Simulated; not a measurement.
# Which band structure is which?

Cs₂SnBr₄ and Cs₂PbBr₄ in single layers of one structure, both calculated with the PBE functional and spin–orbit coupling. They differ in one element alone, Sn and Pb, which stand in one column of the periodic table. Each panel has its zero at its own valence-band top.

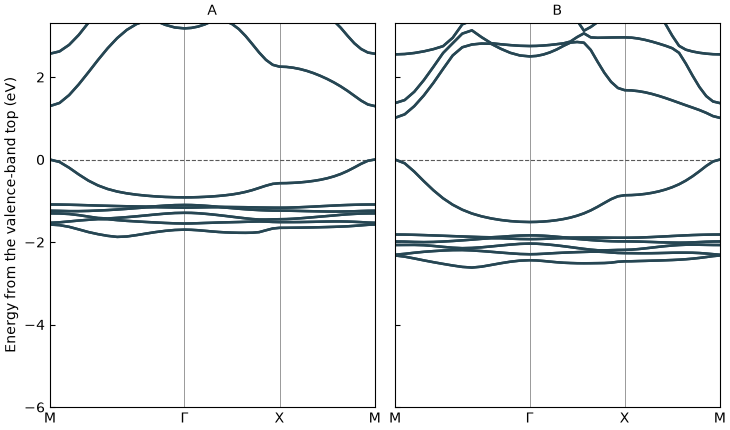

**Which panel shows which compound? The gap rises down the column in these runs.**

A is Cs₂PbBr₄ and B is Cs₂SnBr₄.

| compound | a (Å) | gap on the path (eV) | kind | valence top | conduction bottom |
| --- | --- | --- | --- | --- | --- |
| Cs₂SnBr₄ | 5.84 | 1.01 | direct | M | M |
| Cs₂PbBr₄ | 5.87 | 1.30 | direct | M | M |

Both gaps are direct on this path. Spin–orbit coupling is included.

Wall times of the underlying runs (PBE, spin-orbit, 7 atoms, k-mesh 6×6×1, cutoff 420 eV), on shared hosts:

| run | formula | hardware | wall time |
| --- | --- | --- | --- |
| SCF, fields at the nuclei and bands | Cs2SnBr4 | 4 threads of Arm Neoverse V1 | 6 min |
| SCF and bands | Cs2PbBr4 | 4 threads of Arm Neoverse V2 | 4 min |
